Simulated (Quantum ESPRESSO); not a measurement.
# Zr (Zirconium): vibrational entropy S against temperature, fitted and tested on a withheld row

System: Zr (Zirconium), 2 Zr in the cell, space group P6_3/mmc. Cell as run: a = 3.147, b = 3.147, c = 5.082 Å, angles 90.0, 90.0, 120.0°, 2 atoms. From the study “Zr (Zirconium): from the cell to the phonon bands”.

Method: DFT LDA, scalar-relativistic, plane waves, PseudoDojo norm-conserving pseudopotentials (Quantum ESPRESSO 7.5). Settings shared by all rows: cutoff 70 Ry, 15×15×8 k-mesh, Marzari-Vanderbilt occupations, smearing width 0.02 Ry, 3×3×2 q-mesh, acoustic sum rule “crystal”, DOS mesh 17×17×9. These are harmonic frequencies at zero temperature: anharmonic shifts and linewidths and thermal expansion are left out.

Harmonic thermodynamic functions per atom, summed over the density of states scaled to three modes an atom; melting is ignored.

Computed values, one withheld:

```tsv
temperature (K)	vibrational entropy S (J/mol-atom/K)
0	0.00
50	5.01
100	15.16
200	29.93
300	39.52
400	46.52
500	52.00
600	56.50
700	60.31
800	63.62
900	66.55
1000	?
```

What vibrational entropy S should the row at temperature = 1000 K hold? Fit a suitable law to the other rows.

**Law.** At high temperature the harmonic entropy is S = 3R [ln(T/θ₀) + 1] + b/T², with kθ₀ the geometric mean of ħω, so S − 3R ln T is a straight line in 1/T² (3R = 24.943 J/(mol K), T in K). Only rows from 300 K up are used. In symbols, S − 3R ln T = c0 + c1 (10⁴/T²), with vibrational entropy S in J/mol-atom/K.

**Fit.** Least squares on 7 rows: the means are 0.0413953 for 10⁴/T² and -103.013 for S − 3R ln T; the sums about the means are Sxx = 0.00744136 and Sxy = 0.0283522. So c1 = Sxy/Sxx = 3.8101 and c0 = -103.013 − c1 × 0.0413953 = -103.171.

```tsv
temperature (K)	10⁴/T²	S − 3R ln T	computed	fit	computed − fit
300	0.11111	-102.7517	39.52	39.524	-0.004
400	0.0625	-102.9275	46.52	46.515	0.005
500	0.04	-103.0135	52.00	51.995	0.005
600	0.027778	-103.0612	56.50	56.496	0.004
700	0.020408	-103.0962	60.31	60.313	-0.003
800	0.015625	-103.1169	63.62	63.625	-0.005
900	0.012346	-103.1249	66.55	66.551	-0.001
```

The intercept is 3R (1 − ln θ₀), so θ₀ = exp(1 − c0/3R) = 170 K, or 118 cm⁻¹.

**Prediction.** At temperature = 1000 K, 10⁴/T² = 0.01, the fit gives S − 3R ln T = -103.1329, so the law predicts 69.170 J/mol-atom/K. The computed value is 69.17 J/mol-atom/K, within one unit of its last digit of the prediction. The row lies beyond the fitted rows, so this is an extrapolation.

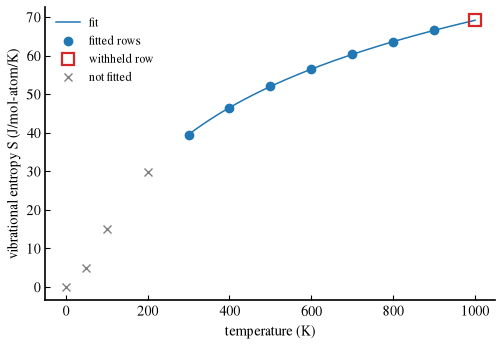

The rows, the fitted law and the withheld row.

Measured cost of this study's runs, whether or not they are used above (LDA, Zr, 2 atoms, k-mesh 15×15×8, cutoff 70 Ry, q-mesh 3×3×2), on shared hosts:

| program | run | hardware | wall time |
| --- | --- | --- | --- |
| Quantum ESPRESSO's ph.x | phonons by linear response | 4 MPI ranks of Arm Neoverse V1 | 1.8 h |
| Quantum ESPRESSO's matdyn.x | phonon density of states, Eliashberg function | 1 thread of Arm Neoverse V1 | 28 s |

Each time is that of one step. Some steps read the files of earlier runs, which need not all be listed here.

[Host names and launcher messages were left out of these logs when they were recorded.]

[Logs are printed without paths, hosts, clocks, repeated set-up lines and the standing remarks that a program may print on its own settings, such as how far it seeks lower states.]

[Hosts, paths, dates, database ids (printed as entryN), source tags and the programs' standing remarks are cut or masked in the printed files.]
